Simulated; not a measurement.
**CdH6C6INO3: single-point calculation**

System: CdH6C6INO3 (P-1, 36 atoms in the cell).
Method: DFT PBE+D3(BJ), scalar-relativistic, plane waves, PAW, no spin polarisation.

The structure derives from an entry of the Crystallography Open Database. Figures and captions count atoms from 1; the log counts them from 0 in places.

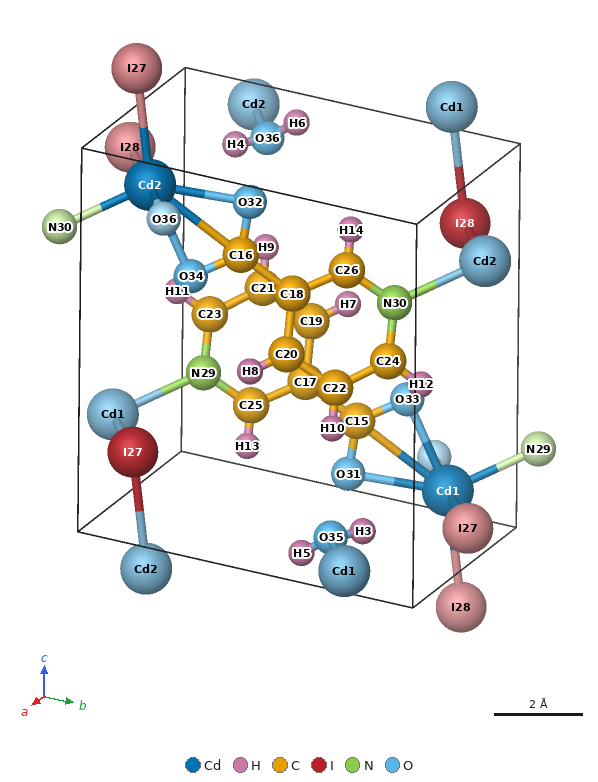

Fig. 1: The input geometry (ball-and-stick view of the cell of the calculation, seen slightly off an axis; neighbours outside the cell are drawn fainter; atoms are numbered from 1 in the order of the input).

### Key numbers

- outcome: converged
- space group (tolerance 0.01 Å): P-1 (2)
- electrons treated: 180
- free energy: −38906.7981 eV
- Fermi energy: 3.530 eV
- gap on the k-point mesh: 2.99 eV
- pressure: 12.66 GPa
- largest force (length of the vector): 12.450 eV/Å
- hardware: 8 threads of Arm Neoverse V1, 24 GiB of memory available, shared host
- wall time: 13 s (CPU time 1.7 min)
- peak memory: 3.1 GiB

### Input
```yaml
crystal:
  lattice:
    - [7.506, 0.0, 0.0]
    - [-3.3105987051, 7.2674708265, 0.0]
    - [-0.286281492, -2.5484986136, 8.6414925634]
  atoms:
    - { symbol: Cd, position: [0.29915, 0.88647, 0.13636] }
    - { symbol: Cd, position: [0.70085, 0.11353, 0.86364] }
    - { symbol: H, position: [0.9063, 0.8198, 0.1447] }
    - { symbol: H, position: [0.0937, 0.1802, 0.8553] }
    - { symbol: H, position: [0.87, 0.627, 0.042] }
    - { symbol: H, position: [0.13, 0.373, 0.958] }
    - { symbol: H, position: [0.2198, 0.5591, 0.5406] }
    - { symbol: H, position: [0.7802, 0.4409, 0.4594] }
    - { symbol: H, position: [0.1827, 0.3011, 0.63] }
    - { symbol: H, position: [0.8173, 0.6989, 0.37] }
    - { symbol: H, position: [0.2328, 0.0541, 0.477] }
    - { symbol: H, position: [0.7672, 0.9459, 0.523] }
    - { symbol: H, position: [0.331, 0.2974, 0.1425] }
    - { symbol: H, position: [0.669, 0.7026, 0.8575] }
    - { symbol: C, position: [0.2864, 0.6102, 0.2605] }
    - { symbol: C, position: [0.7136, 0.3898, 0.7395] }
    - { symbol: C, position: [0.2736, 0.4516, 0.328] }
    - { symbol: C, position: [0.7264, 0.5484, 0.672] }
    - { symbol: C, position: [0.2335, 0.4552, 0.4779] }
    - { symbol: C, position: [0.7665, 0.5448, 0.5221] }
    - { symbol: C, position: [0.2145, 0.3037, 0.5315] }
    - { symbol: C, position: [0.7855, 0.6963, 0.4685] }
    - { symbol: C, position: [0.2429, 0.1551, 0.4385] }
    - { symbol: C, position: [0.7571, 0.8449, 0.5615] }
    - { symbol: C, position: [0.3004, 0.2983, 0.2418] }
    - { symbol: C, position: [0.6996, 0.7017, 0.7582] }
    - { symbol: I, position: [0.73878, 0.08172, 0.16902] }
    - { symbol: I, position: [0.26122, 0.91828, 0.83098] }
    - { symbol: "N", position: [0.2845, 0.1506, 0.2942] }
    - { symbol: "N", position: [0.7155, 0.8494, 0.7058] }
    - { symbol: O, position: [0.2802, 0.5835, 0.1163] }
    - { symbol: O, position: [0.7198, 0.4165, 0.8837] }
    - { symbol: O, position: [0.302, 0.7637, 0.3504] }
    - { symbol: O, position: [0.698, 0.2363, 0.6496] }
    - { symbol: O, position: [0.9461, 0.737, 0.1203] }
    - { symbol: O, position: [0.0539, 0.263, 0.8797] }
basis:
  ecutwfc: 420
kpoints:
  mp_grid: { grid: [4, 4, 2] }
hamiltonian:
  xc: pbe
  dispersion: d3bj
scf:
  occupations: { method: gaussian, width: 0.1 }
output:
  forces: true
  stress: true
  eigenvalues: true
```

Run as:
```bash
dft run input.yaml --threads 8 --pin off --max-ram 16384MiB --backend cpu --events-out ev --progress --plain --runs-dir out
```

### What the program printed
```
Engine: dft, aarch64-unknown-linux-gnu
Pseudopotentials: kind: paw
Pseudopotential: Cd, paw, valence charge 20, recommended cutoff 420 eV (normal), Cd.paw
Pseudopotential: H, paw, valence charge 1, recommended cutoff 420 eV (normal), H.paw
Pseudopotential: C, paw, valence charge 4, recommended cutoff 420 eV (normal), C.paw
Pseudopotential: I, paw, valence charge 17, recommended cutoff 420 eV (normal), I.paw
Pseudopotential: N, paw, valence charge 5, recommended cutoff 420 eV (normal), N.paw
Pseudopotential: O, paw, valence charge 6, recommended cutoff 420 eV (normal), O.paw
Functional definition: PBE
  parameter kappa = 0.804
  parameter beta = 0.06672455060314922
  exchange = pbe_x(kappa = kappa, mu = beta*pi^2/3)
  correlation = pbe_c(beta = beta)
Crystal: 36 atoms, lattice volume = 471.390 Å³
Basis set: ecut = 420 eV, 9199 PW (Γ), exchange–correlation on 108×108×128 points (8 copies of the dense FFT grid, shifted against one another)
Bands: 126, of which v1, the nominal top of the filled ones, is band 90 counted from 1 (89 counted from 0)
Symmetry: 2 space group operations
Space group: P-1 (ITA 2), of the structure as read, at distance tolerance 7.8e-5 Å
k-points: 20 of 32
Non-local potential: Cd, projectors of the file, l = 0: 3, l = 1: 2, l = 2: 2, l = 3: 1
Non-local potential: H, projectors of the file, l = 0: 2, l = 1: 1
Non-local potential: C, projectors of the file, l = 0: 2, l = 1: 2, l = 2: 1
Non-local potential: I, projectors of the file, l = 0: 2, l = 1: 2, l = 2: 2, l = 3: 2
Non-local potential: N, projectors of the file, l = 0: 2, l = 1: 2, l = 2: 1
Non-local potential: O, projectors of the file, l = 0: 2, l = 1: 2, l = 2: 1
PAW form: soft (Blöchl's): semilocal exchange-correlation on the pseudo side does not see the compensation charge
PAW one-centre angular grid: Cd, 590 points (default); XC on 64 Gauss nodes
PAW one-centre angular grid: H, 110 points (default); XC on 64 Gauss nodes
PAW one-centre angular grid: C, 110 points (default); XC on 64 Gauss nodes
PAW one-centre angular grid: I, 590 points (default); XC on 64 Gauss nodes
PAW one-centre angular grid: N, 110 points (default); XC on 64 Gauss nodes
PAW one-centre angular grid: O, 110 points (default); XC on 64 Gauss nodes
Initial density: superposition of atomic densities (neutral atoms: chi_scale 0, normalization atom), corrected by the library's trained network
Initial wavefunctions: pseudopotential atomic-orbital guess
Functional: x = pbe(κ = 0.804, μ = 0.2195149727645171), c = pbe(β = 0.06672455060314922)
SCF iter   1: F=—  HF=-38906.830239 eV  |F-HF|=—  |Δ(HF+E_count)|=         —  Δρ=3.95e-3  dr2=1.11e-1  ethr=1.77e-3  ⟨swp⟩=7.0  Hψ=11829  notcnv=0  defer=244
preconditioner: auto → Resta (q_TF=auto, 2.324 Å⁻¹)  ε∞=2.9  [insulator: Δε(μ)=3.158 eV  Ē_g=15.085 eV  σ=0.100 eV  W_gap=1.00  n_scr=94 (ndim 8)  ℏωp=20.5 eV  f_vac=0.224  D(μ)=0.00/eV (n_scr^D=0)  ε∞_Penn≈2.9]
SCF iter   2: F=—  HF=-38906.802893 eV  |F-HF|=—  |Δ(HF+E_count)|=   2.73e-2  Δρ=1.80e-3  dr2=1.69e-2  ethr=6.17e-5  ⟨swp⟩=2.0  Hψ=4177  notcnv=0  defer=314
SCF iter   3: F=—  HF=-38906.798081 eV  |F-HF|=—  |Δ(HF+E_count)|=   4.81e-3  Δρ=7.35e-4  dr2=3.41e-3  ethr=9.37e-6  ⟨swp⟩=2.0  Hψ=3154  notcnv=0  defer=3
automatic band count: iteration 3 solves 104 bands in place of 126: the levels show a gap, and the empty bands left out lie too high to hold charge; the band table lists the bands solved (type scf.n_extra_bands for more)
SCF iter   4: F=—  HF=-38906.797793 eV  |F-HF|=—  |Δ(HF+E_count)|=   2.88e-4  Δρ=3.16e-4  dr2=5.16e-4  ethr=1.90e-6  ⟨swp⟩=2.0  Hψ=3344  notcnv=0  defer=3
SCF iter   5: F=—  HF=-38906.797795 eV  |F-HF|=—  |Δ(HF+E_count)|=   1.58e-6  Δρ=1.51e-4  dr2=1.14e-4  ethr=2.86e-7  ⟨swp⟩=2.0  Hψ=3344  notcnv=0  defer=3
SCF iter   6: F=—  HF=-38906.797795 eV  |F-HF|=—  |Δ(HF+E_count)|=   2.40e-7  Δρ=6.18e-5  dr2=1.91e-5  ethr=6.35e-8  ⟨swp⟩=2.0  Hψ=3343  notcnv=0  defer=3
SCF iter   7: F=—  HF=-38906.798106 eV  |F-HF|=—  |Δ(HF+E_count)|=   3.11e-4  Δρ=3.44e-5  dr2=5.21e-6  ethr=1.06e-8  ⟨swp⟩=2.0  Hψ=3344  notcnv=0  defer=3
SCF iter   8: F=—  HF=-38906.798107 eV  |F-HF|=—  |Δ(HF+E_count)|=   8.50e-7  Δρ=8.17e-6  dr2=3.50e-7  ethr=2.90e-9  ⟨swp⟩=2.0  Hψ=3343  notcnv=0  defer=3
SCF iter   9: F=-38906.798107 eV  HF=-38906.798107 eV  |F-HF|=6.03e-8  |Δ(HF+E_count)|=   3.88e-7  Δρ=2.61e-6  dr2=3.74e-8  ethr=5.56e-11  ⟨swp⟩=12.9  Hψ=9056  notcnv=0
SCF 1 converged in 9 iterations: F = -38906.798107 eV  dr2 = 3.74e-8
  greatest PAW one-centre occupation: 1.000 electrons in one spin orbital (limit 2), on the Cd atom at site 1 (counted from 0), in its partial waves of l = 0
SCF converged after 9 iterations
Free energy (F): -38906.798107 eV
Harris-Foulkes:  -38906.798107 eV  (|F-HF|=6.03e-8)
Internal energy: -38906.798107 eV  (E = F + TS)
E sigma→0 (E₀):  -38906.798107 eV
Fermi energy:    3.529631 eV
--- Per-component energies (eV) ---
  E_band       = -2674.872593
  E_kinetic    = 4009.076357
  E_local      = -22334.760252  (includes V_loc(G=0)·N_el)
  E_nonlocal   = 640.468555
  E_hartree    = 9779.561801
  E_xc         = -1858.744479
  E_vxc        = -2272.039149  (∫ρ·V_xc dr)
  E_paw        = -20216.850594  (= ΣΔE_a)
  E_vpaw       = -2276.738401  (= ΣTr[D̂ρ^β])
  E_aug_tail   = -0.004556  (compensation charges beyond the density's cutoff)
  E_ewald      = -8922.216705
  E_disp       = -3.328234  (pairwise vdW)
  E_smearing   = -0.000000  (= −TS)
  E_closure    = 0.000000  (closes the sum)
  Σ components = -38906.798107   (vs F -38906.798107, Δ=0.00e0)
--- Forces (eV/Å), atoms counted from 1 ---
  atom   1  Cd     0.11019091     0.27158454    -0.17658306
  atom   2  Cd    -0.11019091    -0.27158454     0.17658306
  atom   3  H     -9.22654164     7.92557094     2.65740262
  atom   4  H      9.22654164    -7.92557094    -2.65740262
  atom   5  H     -1.16760200    -1.81789209    -2.46428980
  atom   6  H      1.16760200     1.81789209     2.46428980
  atom   7  H     -4.43132913     5.61960731     4.97853116
  atom   8  H      4.43132913    -5.61960731    -4.97853116
  atom   9  H     -2.32422326    -2.54983020     7.94387992
  atom  10  H      2.32422326     2.54983020    -7.94387992
  atom  11  H      2.50854534    -7.89366510     2.74209523
  atom  12  H     -2.50854534     7.89366510    -2.74209523
  atom  13  H      2.53218232     2.00152037    -8.05142254
  atom  14  H     -2.53218232    -2.00152037     8.05142254
  atom  15  C      0.16389001    -0.72539292     0.89846584
  atom  16  C     -0.16389001     0.72539292    -0.89846584
  atom  17  C     -0.22567728     0.59188166     0.19667694
  atom  18  C      0.22567728    -0.59188166    -0.19667694
  atom  19  C      3.75357207    -4.36845806    -4.96448141
  atom  20  C     -3.75357207     4.36845806     4.96448141
  atom  21  C      2.26549034     2.07517953    -6.99844169
  atom  22  C     -2.26549034    -2.07517953     6.99844169
  atom  23  C     -2.09343707     6.91707405    -2.98741880
  atom  24  C      2.09343707    -6.91707405     2.98741880
  atom  25  C     -2.19548102    -2.12160779     7.00410721
  atom  26  C      2.19548102     2.12160779    -7.00410721
  atom  27  I      0.10720613    -0.01826532     0.15772652
  atom  28  I     -0.10720613     0.01826532    -0.15772652
  atom  29  N      0.07758978    -0.11251910     0.18159885
  atom  30  N     -0.07758978     0.11251910    -0.18159885
  atom  31  O      0.16108734    -0.15830478    -1.35484895
  atom  32  O     -0.16108734     0.15830478     1.35484895
  atom  33  O     -0.23913357     0.41651427     0.66465207
  atom  34  O      0.23913357    -0.41651427    -0.66465207
  atom  35  O     10.13267829    -6.16084531    -0.27018442
  atom  36  O    -10.13267829     6.16084531     0.27018442
  max |Σ_I F_I| component: 0.00e0 eV/Å
--- Stress (GPa, compression-positive) ---
        7.487959      -6.449993      -5.578867
       -6.449996      14.304745      -0.314328
       -5.578862      -0.314334      16.200422
  P = ⅓ Tr σ = 12.6644 GPa (126.644 kbar)
--- Band table (eV; the first three rows and the last of 20) ---
  k-point 0: bands = ["-98.2951", "-98.2951", "-59.4062", "-59.4061", "-59.3912", "-59.3911", "-59.3553", "-59.3553", "-41.0746", "-41.0746", "-41.0687", "-41.0684", "-41.0203", "-41.0202", "-40.9937", "-40.9937", "-40.9851", "-40.9849", "-19.2403", "-19.2134", "-18.8925", "-18.8726", "-16.6785", "-16.6613", "-16.6213", "-16.6112", "-13.0161", "-12.9487", "-12.1608", "-12.1435", "-9.0975", "-9.0835", "-8.8852", "-8.8203", "-8.8190", "-8.7112", "-7.4122", "-7.3392", "-6.7824", "-6.7498", "-6.0197", "-6.0012", "-5.1014", "-5.0895", "-4.7601", "-4.7185", "-4.6256", "-4.5916", "-4.4500", "-4.4006", "-4.3750", "-4.3748", "-4.3124", "-4.2956", "-4.0680", "-4.0587", "-3.7220", "-3.6052", "-3.5166", "-3.2311", "-2.9614", "-2.9345", "-2.8325", "-2.8283", "-2.4309", "-2.4291", "-2.2573", "-2.1093", "-1.8523", "-1.8317", "-0.6551", "-0.6411", "-0.3460", "-0.1005", "-0.0619", "0.0679", "0.4637", "0.5403", "0.5977", "0.6688", "0.7749", "0.8417", "0.8610", "1.2304", "1.5738", "1.6143", "1.6421", "1.6552", "1.7417", "1.9769", "5.0294", "5.2997", "5.6204", "5.6327", "6.2268", "6.6196", "7.7120", "7.7940", "8.4613", "8.5354", "8.9579", "8.9924", "9.3826", "9.4129"]
  k-point 1: bands = ["-98.2951", "-98.2951", "-59.4062", "-59.4061", "-59.3912", "-59.3911", "-59.3553", "-59.3553", "-41.0746", "-41.0746", "-41.0687", "-41.0684", "-41.0203", "-41.0202", "-40.9937", "-40.9937", "-40.9851", "-40.9849", "-19.2387", "-19.2148", "-18.8929", "-18.8725", "-16.6784", "-16.6600", "-16.6183", "-16.6154", "-13.0164", "-12.9487", "-12.1605", "-12.1434", "-9.0937", "-9.0859", "-8.8727", "-8.8635", "-8.7905", "-8.7081", "-7.3987", "-7.3379", "-6.8020", "-6.7429", "-6.0287", "-6.0282", "-5.1027", "-5.0831", "-4.7605", "-4.7280", "-4.6246", "-4.5909", "-4.4390", "-4.4110", "-4.3921", "-4.3690", "-4.3100", "-4.3091", "-4.0551", "-4.0382", "-3.7294", "-3.5995", "-3.4953", "-3.2186", "-2.9740", "-2.8830", "-2.8471", "-2.7702", "-2.4333", "-2.4119", "-2.2736", "-2.0927", "-1.8974", "-1.8381", "-0.7956", "-0.5034", "-0.3875", "-0.1567", "0.0567", "0.0753", "0.4620", "0.5057", "0.5119", "0.6460", "0.7588", "0.8682", "0.8795", "1.0730", "1.5134", "1.5777", "1.6920", "1.7053", "1.8275", "2.0361", "5.0216", "5.3035", "5.6398", "5.6580", "6.5391", "6.6920", "7.7158", "7.7436", "8.1776", "8.2309", "8.7422", "9.0428", "9.2732", "9.4068"]
  k-point 2: bands = ["-98.2951", "-98.2951", "-59.4062", "-59.4061", "-59.3912", "-59.3911", "-59.3553", "-59.3553", "-41.0746", "-41.0746", "-41.0687", "-41.0684", "-41.0203", "-41.0202", "-40.9937", "-40.9937", "-40.9851", "-40.9849", "-19.2391", "-19.2135", "-18.8931", "-18.8723", "-16.6820", "-16.6720", "-16.6163", "-16.6063", "-13.0106", "-12.9430", "-12.1766", "-12.1185", "-9.1087", "-9.1037", "-8.8942", "-8.8498", "-8.7944", "-8.7037", "-7.4021", "-7.3441", "-6.8405", "-6.8207", "-5.9286", "-5.9100", "-5.0640", "-5.0515", "-4.7424", "-4.7129", "-4.6714", "-4.5250", "-4.4638", "-4.4384", "-4.4143", "-4.4054", "-4.3211", "-4.3119", "-4.1054", "-4.0759", "-3.7285", "-3.6431", "-3.4412", "-3.2098", "-3.0974", "-3.0107", "-2.7204", "-2.6534", "-2.5324", "-2.4649", "-2.1510", "-2.0551", "-1.8611", "-1.8247", "-0.6236", "-0.6067", "-0.2968", "-0.0897", "-0.0740", "0.0589", "0.3313", "0.4317", "0.4958", "0.6866", "0.8085", "0.8253", "0.8674", "1.2890", "1.5546", "1.5803", "1.6050", "1.6577", "1.7649", "1.9578", "5.0710", "5.2573", "5.5305", "5.6528", "6.4467", "6.6565", "7.7068", "7.8480", "8.3968", "8.6743", "8.9549", "9.0793", "9.3191", "9.5145"]
  k-point 19: bands = ["-98.2951", "-98.2951", "-59.4062", "-59.4061", "-59.3912", "-59.3911", "-59.3553", "-59.3553", "-41.0746", "-41.0746", "-41.0687", "-41.0684", "-41.0203", "-41.0202", "-40.9937", "-40.9937", "-40.9851", "-40.9849", "-19.2364", "-19.2146", "-18.8932", "-18.8729", "-16.6905", "-16.6762", "-16.6104", "-16.6039", "-12.9881", "-12.9553", "-12.1513", "-12.1346", "-9.1294", "-9.1169", "-8.8814", "-8.8427", "-8.8222", "-8.7174", "-7.3868", "-7.3370", "-6.8924", "-6.8877", "-5.8579", "-5.8243", "-5.0300", "-5.0066", "-4.6751", "-4.6664", "-4.6227", "-4.5933", "-4.5037", "-4.5022", "-4.4420", "-4.4212", "-4.3390", "-4.3269", "-4.1172", "-4.1019", "-3.7067", "-3.6537", "-3.3391", "-3.2460", "-3.2036", "-3.0401", "-2.6647", "-2.6566", "-2.4745", "-2.3964", "-2.0886", "-2.0720", "-1.8612", "-1.8058", "-0.6407", "-0.5877", "-0.1739", "-0.0489", "-0.0434", "0.0166", "0.2442", "0.2652", "0.4708", "0.6512", "0.7353", "0.8039", "0.8585", "1.2023", "1.5224", "1.5387", "1.6214", "1.6409", "1.8087", "2.0268", "5.1688", "5.1897", "5.5204", "5.6498", "6.7480", "6.9096", "7.6933", "7.7283", "8.4264", "8.6079", "8.6899", "9.0577", "9.1254", "9.2101"]
```

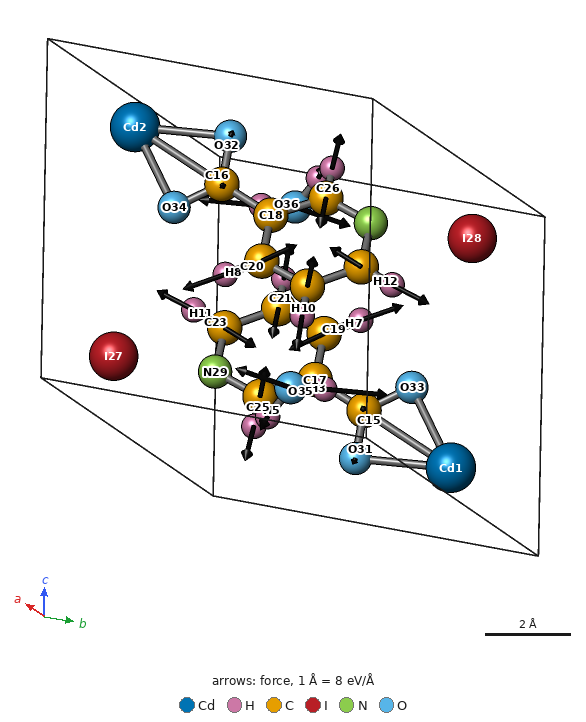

Fig. 2: Forces on the atoms as black arrows (ball-and-stick view of the cell of the calculation, seen at an oblique angle; atoms are numbered from 1 in the order of the input); the smallest are left out. The largest act on H3, H4 (12.45 eV/Å); O35, O36 (11.86 eV/Å); H11, H12 (8.72 eV/Å); H7, H8 (8.72 eV/Å), among others. The geometry is not a stationary point of this energy.

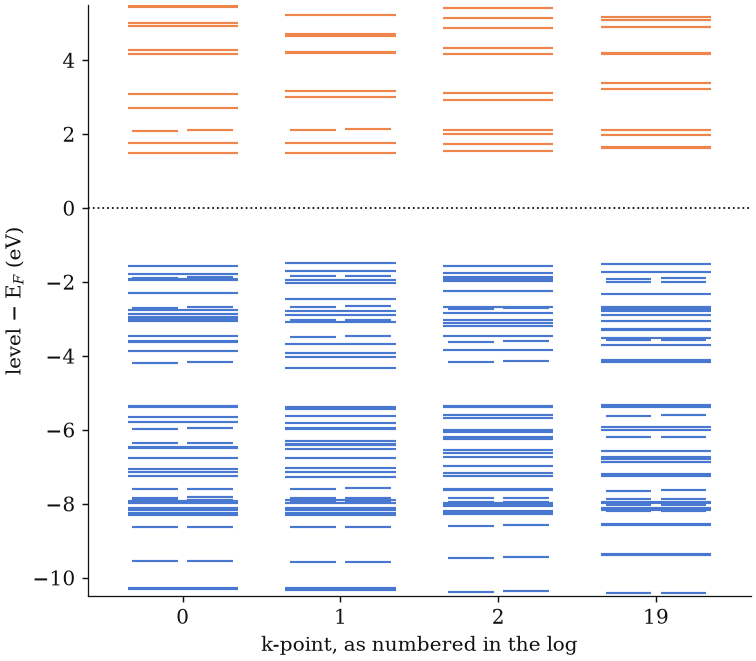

Fig. 3: Kohn–Sham levels near the Fermi level (dotted) at the few k-points that the log prints; levels within 0.02 eV of each other stand side by side. Among these points the highest filled and lowest empty levels are 2.99 eV apart, which is the gap on the mesh.
